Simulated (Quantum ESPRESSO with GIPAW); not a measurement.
# Parts of the ¹⁹F shielding in TiOF₂

TiOF₂, tetragonal, space group P4₂/mmc (No. 131). GIPAW with PBEsol, as programmed for Quantum ESPRESSO, gave the shielding tensors, after the atoms had been relaxed in the given cell. The method adds up four parts: the currents of the core electrons, of the valence electrons as smooth waves, and two corrections for what these waves miss close to the nucleus, one diamagnetic and one paramagnetic.

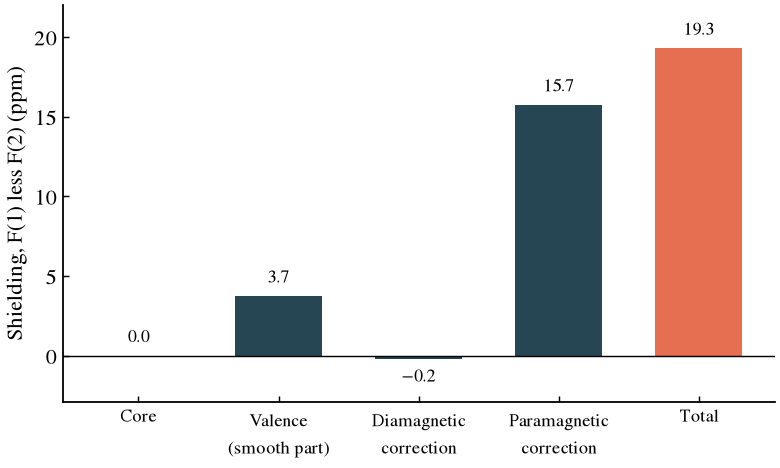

| site | neighbours | core | valence | diamagnetic corr. | paramagnetic corr. | shielding (ppm) |
| --- | --- | --- | --- | --- | --- | --- |
| F(2) | two Ti at 1.90 Å | 305.8 | 29.5 | 43.4 | −420.7 | −42.0 |
| F(1) | two Ti at 1.97 Å | 305.8 | 33.3 | 43.2 | −405.0 | −22.7 |

F(1) is shielded by 19.3 ppm more than F(2). Most of this, 15.7 ppm, comes from the paramagnetic correction. The core part is that of the free atom and so the same on both. The paramagnetic part depends on how easily the field mixes filled with empty states around the atom, which is where neighbours and bonds tell. Whether TiOF₂ takes this structure at room conditions isn't tested here.

Values given without a source come from calculations.

Wall times in the study that this comes from, which may hold more runs than are used here (PBEsol, TiOF2, 8 atoms, k-mesh 7×7×4, cutoff 60 Ry), all on 4 MPI ranks of Arm Neoverse V1, shared host:

| program | run | wall time |
| --- | --- | --- |
| Quantum ESPRESSO | SCF | 1.8 min |
| Quantum ESPRESSO's gipaw.x | NMR shieldings | 14 min |

Each time is that of one step. Some steps read the files of earlier runs, which need not all be listed here.

[This study's Quantum ESPRESSO runs used a patched development version (8.0dev).]
